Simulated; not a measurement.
# LiMgH (triplet): PBE, BLYP, r2SCAN, PBE0 over a scan of the scale of all distances, cc-pVTZ

Aim: run LiMgH (triplet) with these functionals over a scan of the scale of all distances, and hold them against the top wave-function level at the same points.

Computed with an electronic-structure code, Gaussian basis. Level: cc-pVTZ, all electrons in the functionals.

Plan: PBE, BLYP, r2SCAN, PBE0, at 0.868; 1.000; 1.113; 1.291; 1.497; 1.768; 2.018; 2.443.

28 further runs of the same task are left out: 16 for a known fault of the program, 10 that didn't finish, 2 set aside as unsound or not needed. Runs told in other sessions of the task aren't counted.

### 1 What is computed

The geometry derives from a PBE0/def2-TZVP stationary point (not a proven minimum). All distances are scaled together.

3 atoms, charge 0, spin multiplicity 3.

Atoms are counted from 1 here; the program's logs count them from 0.

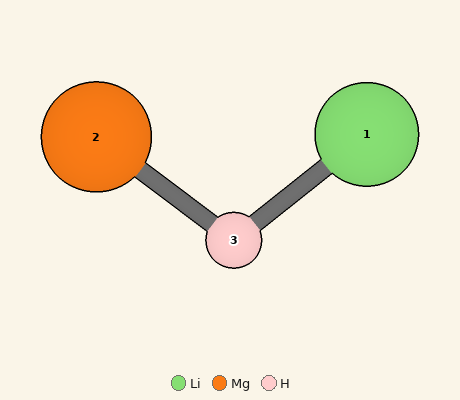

The geometry (lithium green, magnesium orange, hydrogen pink); atoms are numbered from 1 in the order of the file.

No dispersion term is added.

The geometry shown and the zero of energy belong to the point 1.000. The yardstick, FCI, and other wave-function levels (R restricted, U unrestricted, valence and pair active spaces) come from earlier runs.

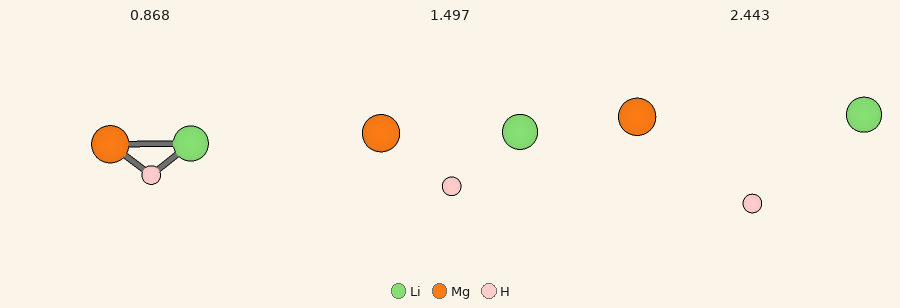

Three points of the scan; sticks are drawn by distance.

### 2 PBE, 0.868

The input, in.yaml:

```yaml
crystal:
  periodic: [false, false, false]
  atoms:
    - {symbol: Li, position_ang: [0.000000, -0.119174, 1.897132]}
    - {symbol: Mg, position_ang: [0.000000, -0.003039, -0.571629]}
    - {symbol: H, position_ang: [0.000000, 0.893959, 0.719729]}
basis:
  gaussian: {orbitals: cc-pVTZ}
magnetization: {spin_polarized: true, initial_magnetization: 2}
hamiltonian: {xc: {name: PBE}}
output: {orbitals: {seedname: orbitals}}
```

On the command line:

```sh
$ dft run in.yaml --threads 1 --pin off --events-out ev --progress --plain --max-ram 2393MiB
```

Standard output, cut to the lines that bear on the results:

```text
Functional definition: PBE
  name "PBE"
  cite "Perdew, Burke & Ernzerhof, Phys. Rev. Lett. 77, 3865 (1996) doi:10.1103/PhysRevLett.77.3865"
  parent pbe
[...]
462 factors; their error is unknown
[...]
mean field -5659.08997125 eV, -207.9677205744 hartree, gradient 1.5e-5 eV, S^2 2.000527; 5 other end points of the search recorded, 0 dependent functions left out
reference -5659.09001801 eV, -207.9677222929 hartree; 9, 7 occupied and 69, 71 virtual orbitals, 462 factors
Total energy: -5659.09001801 eV, -207.9677222929 hartree
```

Wall time 6.5 s (1 thread of Arm Neoverse V2, shared host).

From the report: ⟨S²⟩ of the determinant 2.001 (pure triplet: 2.00).

### 3 PBE, 1.000

The input, in.yaml:

```yaml
crystal:
  periodic: [false, false, false]
  atoms:
    - {symbol: Li, position_ang: [0.000000, -0.137297, 2.185636]}
    - {symbol: Mg, position_ang: [0.000000, -0.003501, -0.658559]}
    - {symbol: H, position_ang: [0.000000, 1.029907, 0.829180]}
basis:
  gaussian: {orbitals: cc-pVTZ}
magnetization: {spin_polarized: true, initial_magnetization: 2}
hamiltonian: {xc: {name: PBE}}
output: {orbitals: {seedname: orbitals}}
```

Same command.

Standard output, cut to the lines that bear on the results:

```text
Functional definition: PBE
  name "PBE"
  cite "Perdew, Burke & Ernzerhof, Phys. Rev. Lett. 77, 3865 (1996) doi:10.1103/PhysRevLett.77.3865"
  parent pbe
[...]
462 factors; their error is unknown
[...]
mean field -5659.53358356 eV, -207.9840230262 hartree, gradient 2.1e-5 eV, S^2 2.000818; 5 other end points of the search recorded, 0 dependent functions left out
reference -5659.53363130 eV, -207.9840247806 hartree; 9, 7 occupied and 69, 71 virtual orbitals, 462 factors
Total energy: -5659.53363130 eV, -207.9840247806 hartree
```

It took 5 s on 1 thread of Arm Neoverse V2, shared host.

From the report: ⟨S²⟩ of the determinant 2.001 (pure triplet: 2.00).

### 4 PBE, 1.113

The input, in.yaml:

```yaml
crystal:
  periodic: [false, false, false]
  atoms:
    - {symbol: Li, position_ang: [0.000000, -0.152812, 2.432613]}
    - {symbol: Mg, position_ang: [0.000000, -0.003897, -0.732976]}
    - {symbol: H, position_ang: [0.000000, 1.146286, 0.922878]}
basis:
  gaussian: {orbitals: cc-pVTZ}
magnetization: {spin_polarized: true, initial_magnetization: 2}
hamiltonian: {xc: {name: PBE}}
output: {orbitals: {seedname: orbitals}}
```

The command is unchanged.

Standard output, cut to the lines that bear on the results:

```text
Functional definition: PBE
  name "PBE"
  cite "Perdew, Burke & Ernzerhof, Phys. Rev. Lett. 77, 3865 (1996) doi:10.1103/PhysRevLett.77.3865"
  parent pbe
[...]
462 factors; their error is unknown
[...]
mean field -5659.39329028 eV, -207.9788673432 hartree, gradient 1.2e-5 eV, S^2 2.001387; 5 other end points of the search recorded, 0 dependent functions left out
reference -5659.39333886 eV, -207.9788691285 hartree; 9, 7 occupied and 69, 71 virtual orbitals, 462 factors
Total energy: -5659.39333886 eV, -207.9788691285 hartree
```

It took 7 s on 1 thread of Arm Neoverse V2, shared host.

From the report: ⟨S²⟩ of the determinant 2.001 (pure triplet: 2.00).

From 1.000: +13.5 kJ/mol.

### 5 PBE, 1.291

The input, in.yaml:

```yaml
crystal:
  periodic: [false, false, false]
  atoms:
    - {symbol: Li, position_ang: [0.000000, -0.177251, 2.821657]}
    - {symbol: Mg, position_ang: [0.000000, -0.004520, -0.850199]}
    - {symbol: H, position_ang: [0.000000, 1.329609, 1.070472]}
basis:
  gaussian: {orbitals: cc-pVTZ}
magnetization: {spin_polarized: true, initial_magnetization: 2}
hamiltonian: {xc: {name: PBE}}
output: {orbitals: {seedname: orbitals}}
```

Launched as before.

Standard output, cut to the lines that bear on the results:

```text
Functional definition: PBE
  name "PBE"
  cite "Perdew, Burke & Ernzerhof, Phys. Rev. Lett. 77, 3865 (1996) doi:10.1103/PhysRevLett.77.3865"
  parent pbe
[...]
462 factors; their error is unknown
[...]
mean field -5658.83576096 eV, -207.9583785186 hartree, gradient 2.6e-5 eV, S^2 2.004138; 7 other end points of the search recorded, 0 dependent functions left out
reference -5658.83581044 eV, -207.9583803371 hartree; 9, 7 occupied and 69, 71 virtual orbitals, 462 factors
Total energy: -5658.83581044 eV, -207.9583803371 hartree
```

It took 8 s on 1 thread of Arm Neoverse V2, shared host.

From the report: ⟨S²⟩ of the determinant 2.004 (pure triplet: 2.00).

From 1.000: +67.3 kJ/mol.

### 6 PBE, 1.497

The input, in.yaml:

```yaml
crystal:
  periodic: [false, false, false]
  atoms:
    - {symbol: Li, position_ang: [0.000000, -0.205534, 3.271898]}
    - {symbol: Mg, position_ang: [0.000000, -0.005242, -0.985862]}
    - {symbol: H, position_ang: [0.000000, 1.541770, 1.241283]}
basis:
  gaussian: {orbitals: cc-pVTZ}
magnetization: {spin_polarized: true, initial_magnetization: 2}
hamiltonian: {xc: {name: PBE}}
output: {orbitals: {seedname: orbitals}}
```

Same command.

Standard output, cut to the lines that bear on the results:

```text
Functional definition: PBE
  name "PBE"
  cite "Perdew, Burke & Ernzerhof, Phys. Rev. Lett. 77, 3865 (1996) doi:10.1103/PhysRevLett.77.3865"
  parent pbe
[...]
462 factors; their error is unknown
[...]
mean field -5658.16303202 eV, -207.9336561861 hartree, gradient 4.8e-5 eV, S^2 2.014972; 7 other end points of the search recorded, 0 dependent functions left out
reference -5658.16308174 eV, -207.9336580131 hartree; 9, 7 occupied and 69, 71 virtual orbitals, 462 factors
Total energy: -5658.16308174 eV, -207.9336580131 hartree
```

It took 8 s on 1 thread of Arm Neoverse V2, shared host.

From the report: ⟨S²⟩ of the determinant 2.015 (pure triplet: 2.00).

From 1.000: +132.2 kJ/mol.

### 7 PBE, 1.768

The input, in.yaml:

```yaml
crystal:
  periodic: [false, false, false]
  atoms:
    - {symbol: Li, position_ang: [0.000000, -0.242742, 3.864205]}
    - {symbol: Mg, position_ang: [0.000000, -0.006191, -1.164332]}
    - {symbol: H, position_ang: [0.000000, 1.820875, 1.465991]}
basis:
  gaussian: {orbitals: cc-pVTZ}
magnetization: {spin_polarized: true, initial_magnetization: 2}
hamiltonian: {xc: {name: PBE}}
output: {orbitals: {seedname: orbitals}}
```

The command is unchanged.

Standard output, cut to the lines that bear on the results:

```text
Functional definition: PBE
  name "PBE"
  cite "Perdew, Burke & Ernzerhof, Phys. Rev. Lett. 77, 3865 (1996) doi:10.1103/PhysRevLett.77.3865"
  parent pbe
[...]
462 factors; their error is unknown
[...]
mean field -5657.65054144 eV, -207.9148225046 hartree, gradient 1.1e-5 eV, S^2 2.022553; 1 other end points of the search recorded, 0 dependent functions left out
reference -5657.65059073 eV, -207.9148243160 hartree; 9, 7 occupied and 69, 71 virtual orbitals, 462 factors
Total energy: -5657.65059073 eV, -207.9148243160 hartree
```

Run time: 3.1 s. Hardware: 1 thread of Arm Neoverse V2, shared host.

From the report: ⟨S²⟩ of the determinant 2.023 (pure triplet: 2.00).

From 1.000: +181.7 kJ/mol.

### 8 PBE, 2.018

The input, in.yaml:

```yaml
crystal:
  periodic: [false, false, false]
  atoms:
    - {symbol: Li, position_ang: [0.000000, -0.277066, 4.410614]}
    - {symbol: Mg, position_ang: [0.000000, -0.007066, -1.328971]}
    - {symbol: H, position_ang: [0.000000, 2.078351, 1.673286]}
basis:
  gaussian: {orbitals: cc-pVTZ}
magnetization: {spin_polarized: true, initial_magnetization: 2}
hamiltonian: {xc: {name: PBE}}
output: {orbitals: {seedname: orbitals}}
```

Same command.

Standard output, cut to the lines that bear on the results:

```text
Functional definition: PBE
  name "PBE"
  cite "Perdew, Burke & Ernzerhof, Phys. Rev. Lett. 77, 3865 (1996) doi:10.1103/PhysRevLett.77.3865"
  parent pbe
[...]
462 factors; their error is unknown
[...]
mean field -5657.51250824 eV, -207.9097498780 hartree, gradient 1.7e-5 eV, S^2 2.006515; 3 other end points of the search recorded, 0 dependent functions left out
reference -5657.51255958 eV, -207.9097517650 hartree; 9, 7 occupied and 69, 71 virtual orbitals, 462 factors
Total energy: -5657.51255958 eV, -207.9097517650 hartree
```

Run time: 4.3 s. Hardware: 1 thread of Arm Neoverse V2, shared host.

From the report: ⟨S²⟩ of the determinant 2.007 (pure triplet: 2.00).

From 1.000: +195.0 kJ/mol.

### 9 PBE, 2.443

The input, in.yaml:

```yaml
crystal:
  periodic: [false, false, false]
  atoms:
    - {symbol: Li, position_ang: [0.000000, -0.335418, 5.339510]}
    - {symbol: Mg, position_ang: [0.000000, -0.008554, -1.608859]}
    - {symbol: H, position_ang: [0.000000, 2.516062, 2.025688]}
basis:
  gaussian: {orbitals: cc-pVTZ}
magnetization: {spin_polarized: true, initial_magnetization: 2}
hamiltonian: {xc: {name: PBE}}
output: {orbitals: {seedname: orbitals}}
```

The command is unchanged.

Standard output, cut to the lines that bear on the results:

```text
Functional definition: PBE
  name "PBE"
  cite "Perdew, Burke & Ernzerhof, Phys. Rev. Lett. 77, 3865 (1996) doi:10.1103/PhysRevLett.77.3865"
  parent pbe
[...]
462 factors; their error is unknown
[...]
mean field -5657.50416600 eV, -207.9094433065 hartree, gradient 4.7e-5 eV, S^2 2.000152; 0 other end points of the search recorded, 0 dependent functions left out
reference -5657.50422184 eV, -207.9094453584 hartree; 9, 7 occupied and 69, 71 virtual orbitals, 462 factors
Total energy: -5657.50422184 eV, -207.9094453584 hartree
```

Wall time 1.9 s (1 thread of Arm Neoverse V2, shared host).

From the report: ⟨S²⟩ of the determinant 2.000 (pure triplet: 2.00).

From 1.000: +195.8 kJ/mol.

### 10 BLYP, 0.868

The input, in.yaml:

```yaml
crystal:
  periodic: [false, false, false]
  atoms:
    - {symbol: Li, position_ang: [0.000000, -0.119174, 1.897132]}
    - {symbol: Mg, position_ang: [0.000000, -0.003039, -0.571629]}
    - {symbol: H, position_ang: [0.000000, 0.893959, 0.719729]}
basis:
  gaussian: {orbitals: cc-pVTZ}
magnetization: {spin_polarized: true, initial_magnetization: 2}
hamiltonian: {xc: {name: BLYP}}
```

The command is unchanged.

Standard output, cut to the lines that bear on the results:

```text
Functional definition: BLYP
  name "BLYP"
  cite "Becke, Phys. Rev. A 38, 3098 (1988) doi:10.1103/PhysRevA.38.3098"
  cite "Lee, Yang & Parr, Phys. Rev. B 37, 785 (1988) doi:10.1103/PhysRevB.37.785"
[...]
462 factors; their error is unknown
[...]
mean field -5663.14985786 eV, -208.1169186553 hartree, gradient 1.8e-5 eV, S^2 2.000707; 5 other end points of the search recorded, 0 dependent functions left out
reference -5663.15012168 eV, -208.1169283506 hartree; 9, 7 occupied and 69, 71 virtual orbitals, 462 factors
Total energy: -5663.15012168 eV, -208.1169283506 hartree
```

It took 8 s on 1 thread of Arm Neoverse V2, shared host.

From the report: ⟨S²⟩ of the determinant 2.001 (pure triplet: 2.00).

### 11 BLYP, 1.000

The input, in.yaml:

```yaml
crystal:
  periodic: [false, false, false]
  atoms:
    - {symbol: Li, position_ang: [0.000000, -0.137297, 2.185636]}
    - {symbol: Mg, position_ang: [0.000000, -0.003501, -0.658559]}
    - {symbol: H, position_ang: [0.000000, 1.029907, 0.829180]}
basis:
  gaussian: {orbitals: cc-pVTZ}
magnetization: {spin_polarized: true, initial_magnetization: 2}
hamiltonian: {xc: {name: BLYP}}
```

Same command.

Standard output, cut to the lines that bear on the results:

```text
Functional definition: BLYP
  name "BLYP"
  cite "Becke, Phys. Rev. A 38, 3098 (1988) doi:10.1103/PhysRevA.38.3098"
  cite "Lee, Yang & Parr, Phys. Rev. B 37, 785 (1988) doi:10.1103/PhysRevB.37.785"
[...]
462 factors; their error is unknown
[...]
mean field -5663.58547234 eV, -208.1329271922 hartree, gradient 1.2e-5 eV, S^2 2.001129; 5 other end points of the search recorded, 0 dependent functions left out
reference -5663.58574018 eV, -208.1329370354 hartree; 9, 7 occupied and 69, 71 virtual orbitals, 462 factors
Total energy: -5663.58574018 eV, -208.1329370354 hartree
```

It took 6.5 s on 1 thread of Arm Neoverse V2, shared host.

From the report: ⟨S²⟩ of the determinant 2.001 (pure triplet: 2.00).

### 12 BLYP, 1.113

The input, in.yaml:

```yaml
crystal:
  periodic: [false, false, false]
  atoms:
    - {symbol: Li, position_ang: [0.000000, -0.152812, 2.432613]}
    - {symbol: Mg, position_ang: [0.000000, -0.003897, -0.732976]}
    - {symbol: H, position_ang: [0.000000, 1.146286, 0.922878]}
basis:
  gaussian: {orbitals: cc-pVTZ}
magnetization: {spin_polarized: true, initial_magnetization: 2}
hamiltonian: {xc: {name: BLYP}}
```

The command is unchanged.

Standard output, cut to the lines that bear on the results:

```text
Functional definition: BLYP
  name "BLYP"
  cite "Becke, Phys. Rev. A 38, 3098 (1988) doi:10.1103/PhysRevA.38.3098"
  cite "Lee, Yang & Parr, Phys. Rev. B 37, 785 (1988) doi:10.1103/PhysRevB.37.785"
[...]
462 factors; their error is unknown
[...]
mean field -5663.45036828 eV, -208.1279622097 hartree, gradient 2.5e-5 eV, S^2 2.001953; 5 other end points of the search recorded, 0 dependent functions left out
reference -5663.45064056 eV, -208.1279722158 hartree; 9, 7 occupied and 69, 71 virtual orbitals, 462 factors
Total energy: -5663.45064056 eV, -208.1279722158 hartree
```

Wall time 6.5 s (1 thread of Arm Neoverse V2, shared host).

From the report: ⟨S²⟩ of the determinant 2.002 (pure triplet: 2.00).

From 1.000: +13.0 kJ/mol.

### 13 BLYP, 1.291

The input, in.yaml:

```yaml
crystal:
  periodic: [false, false, false]
  atoms:
    - {symbol: Li, position_ang: [0.000000, -0.177251, 2.821657]}
    - {symbol: Mg, position_ang: [0.000000, -0.004520, -0.850199]}
    - {symbol: H, position_ang: [0.000000, 1.329609, 1.070472]}
basis:
  gaussian: {orbitals: cc-pVTZ}
magnetization: {spin_polarized: true, initial_magnetization: 2}
hamiltonian: {xc: {name: BLYP}}
```

Same command.

Standard output, cut to the lines that bear on the results:

```text
Functional definition: BLYP
  name "BLYP"
  cite "Becke, Phys. Rev. A 38, 3098 (1988) doi:10.1103/PhysRevA.38.3098"
  cite "Lee, Yang & Parr, Phys. Rev. B 37, 785 (1988) doi:10.1103/PhysRevB.37.785"
[...]
462 factors; their error is unknown
[...]
mean field -5662.92307403 eV, -208.1085845037 hartree, gradient 1.2e-5 eV, S^2 2.005355; 7 other end points of the search recorded, 0 dependent functions left out
reference -5662.92335449 eV, -208.1085948103 hartree; 9, 7 occupied and 69, 71 virtual orbitals, 462 factors
Total energy: -5662.92335449 eV, -208.1085948103 hartree
```

Run time: 7 s. Hardware: 1 thread of Arm Neoverse V2, shared host.

From the report: ⟨S²⟩ of the determinant 2.005 (pure triplet: 2.00).

From 1.000: +63.9 kJ/mol.

### 14 BLYP, 1.497

The input, in.yaml:

```yaml
crystal:
  periodic: [false, false, false]
  atoms:
    - {symbol: Li, position_ang: [0.000000, -0.205534, 3.271898]}
    - {symbol: Mg, position_ang: [0.000000, -0.005242, -0.985862]}
    - {symbol: H, position_ang: [0.000000, 1.541770, 1.241283]}
basis:
  gaussian: {orbitals: cc-pVTZ}
magnetization: {spin_polarized: true, initial_magnetization: 2}
hamiltonian: {xc: {name: BLYP}}
```

Same command.

Standard output, cut to the lines that bear on the results:

```text
Functional definition: BLYP
  name "BLYP"
  cite "Becke, Phys. Rev. A 38, 3098 (1988) doi:10.1103/PhysRevA.38.3098"
  cite "Lee, Yang & Parr, Phys. Rev. B 37, 785 (1988) doi:10.1103/PhysRevB.37.785"
[...]
462 factors; their error is unknown
[...]
mean field -5662.31697260 eV, -208.0863106869 hartree, gradient 3.5e-5 eV, S^2 2.013452; 10 other end points of the search recorded, 0 dependent functions left out
reference -5662.31726441 eV, -208.0863214106 hartree; 9, 7 occupied and 69, 71 virtual orbitals, 462 factors
Total energy: -5662.31726441 eV, -208.0863214106 hartree
```

Run time: 9.5 s. Hardware: 1 thread of Arm Neoverse V2, shared host.

From the report: ⟨S²⟩ of the determinant 2.013 (pure triplet: 2.00).

From 1.000: +122.4 kJ/mol.

### 15 BLYP, 1.768

The input, in.yaml:

```yaml
crystal:
  periodic: [false, false, false]
  atoms:
    - {symbol: Li, position_ang: [0.000000, -0.242742, 3.864205]}
    - {symbol: Mg, position_ang: [0.000000, -0.006191, -1.164332]}
    - {symbol: H, position_ang: [0.000000, 1.820875, 1.465991]}
basis:
  gaussian: {orbitals: cc-pVTZ}
magnetization: {spin_polarized: true, initial_magnetization: 2}
hamiltonian: {xc: {name: BLYP}}
```

The command is unchanged.

Standard output, cut to the lines that bear on the results:

```text
Functional definition: BLYP
  name "BLYP"
  cite "Becke, Phys. Rev. A 38, 3098 (1988) doi:10.1103/PhysRevA.38.3098"
  cite "Lee, Yang & Parr, Phys. Rev. B 37, 785 (1988) doi:10.1103/PhysRevB.37.785"
[...]
462 factors; their error is unknown
[...]
mean field -5661.86859207 eV, -208.0698330061 hartree, gradient 1.4e-5 eV, S^2 2.014833; 1 other end points of the search recorded, 0 dependent functions left out
reference -5661.86890092 eV, -208.0698443562 hartree; 9, 7 occupied and 69, 71 virtual orbitals, 462 factors
Total energy: -5661.86890092 eV, -208.0698443562 hartree
```

It took 3.3 s on 1 thread of Arm Neoverse V2, shared host.

From the report: ⟨S²⟩ of the determinant 2.015 (pure triplet: 2.00).

From 1.000: +165.6 kJ/mol.

### 16 BLYP, 2.018

The input, in.yaml:

```yaml
crystal:
  periodic: [false, false, false]
  atoms:
    - {symbol: Li, position_ang: [0.000000, -0.277066, 4.410614]}
    - {symbol: Mg, position_ang: [0.000000, -0.007066, -1.328971]}
    - {symbol: H, position_ang: [0.000000, 2.078351, 1.673286]}
basis:
  gaussian: {orbitals: cc-pVTZ}
magnetization: {spin_polarized: true, initial_magnetization: 2}
hamiltonian: {xc: {name: BLYP}}
```

The command is unchanged.

Standard output, cut to the lines that bear on the results:

```text
Functional definition: BLYP
  name "BLYP"
  cite "Becke, Phys. Rev. A 38, 3098 (1988) doi:10.1103/PhysRevA.38.3098"
  cite "Lee, Yang & Parr, Phys. Rev. B 37, 785 (1988) doi:10.1103/PhysRevB.37.785"
[...]
462 factors; their error is unknown
[...]
mean field -5661.71626937 eV, -208.0642352503 hartree, gradient 5.7e-5 eV, S^2 2.008229; 1 other end points of the search recorded, 0 dependent functions left out
reference -5661.71659808 eV, -208.0642473302 hartree; 9, 7 occupied and 69, 71 virtual orbitals, 462 factors
Total energy: -5661.71659808 eV, -208.0642473302 hartree
```

Run time: 3.6 s. Hardware: 1 thread of Arm Neoverse V2, shared host.

From the report: ⟨S²⟩ of the determinant 2.008 (pure triplet: 2.00).

From 1.000: +180.3 kJ/mol.

### 17 BLYP, 2.443

The input, in.yaml:

```yaml
crystal:
  periodic: [false, false, false]
  atoms:
    - {symbol: Li, position_ang: [0.000000, -0.335418, 5.339510]}
    - {symbol: Mg, position_ang: [0.000000, -0.008554, -1.608859]}
    - {symbol: H, position_ang: [0.000000, 2.516062, 2.025688]}
basis:
  gaussian: {orbitals: cc-pVTZ}
magnetization: {spin_polarized: true, initial_magnetization: 2}
hamiltonian: {xc: {name: BLYP}}
```

Same command.

Standard output, cut to the lines that bear on the results:

```text
Functional definition: BLYP
  name "BLYP"
  cite "Becke, Phys. Rev. A 38, 3098 (1988) doi:10.1103/PhysRevA.38.3098"
  cite "Lee, Yang & Parr, Phys. Rev. B 37, 785 (1988) doi:10.1103/PhysRevB.37.785"
[...]
462 factors; their error is unknown
[...]
mean field -5661.66546175 eV, -208.0623681046 hartree, gradient 4.0e-5 eV, S^2 2.001013; 2 other end points of the search recorded, 0 dependent functions left out
reference -5661.66582325 eV, -208.0623813895 hartree; 9, 7 occupied and 69, 71 virtual orbitals, 462 factors
Total energy: -5661.66582325 eV, -208.0623813895 hartree
```

It took 2.5 s on 1 thread of Arm Neoverse V2, shared host.

From the report: ⟨S²⟩ of the determinant 2.001 (pure triplet: 2.00).

From 1.000: +185.2 kJ/mol.

### 18 r2SCAN, 0.868

The input, in.yaml:

```yaml
crystal:
  periodic: [false, false, false]
  atoms:
    - {symbol: Li, position_ang: [0.000000, -0.119174, 1.897132]}
    - {symbol: Mg, position_ang: [0.000000, -0.003039, -0.571629]}
    - {symbol: H, position_ang: [0.000000, 0.893959, 0.719729]}
basis:
  gaussian: {orbitals: cc-pVTZ}
magnetization: {spin_polarized: true, initial_magnetization: 2}
hamiltonian: {xc: {name: r2SCAN}}
```

Same command.

Standard output, cut to the lines that bear on the results:

```text
Functional definition: r2SCAN
  name "r2SCAN"
  cite "Furness, Kaplan, Ning, Perdew & Sun, J. Phys. Chem. Lett. 11, 8208 (2020) doi:10.1021/acs.jpclett.0c02405"
  cite "Furness, Kaplan, Ning, Perdew & Sun, J. Phys. Chem. Lett. 11, 9248 (2020) doi:10.1021/acs.jpclett.0c03077"
  parent r2scan
[...]
462 factors; their error is unknown
[...]
mean field -5662.36551975 eV, -208.0880947615 hartree, gradient 1.2e-5 eV, S^2 2.001187; 5 other end points of the search recorded, 0 dependent functions left out
reference -5662.36554801 eV, -208.0880958002 hartree; 9, 7 occupied and 69, 71 virtual orbitals, 462 factors
Total energy: -5662.36554801 eV, -208.0880958002 hartree
```

Run time: 13 s. Hardware: 1 thread of Arm Neoverse V2, shared host.

From the report: ⟨S²⟩ of the determinant 2.001 (pure triplet: 2.00).

[end of part 1 of 3]
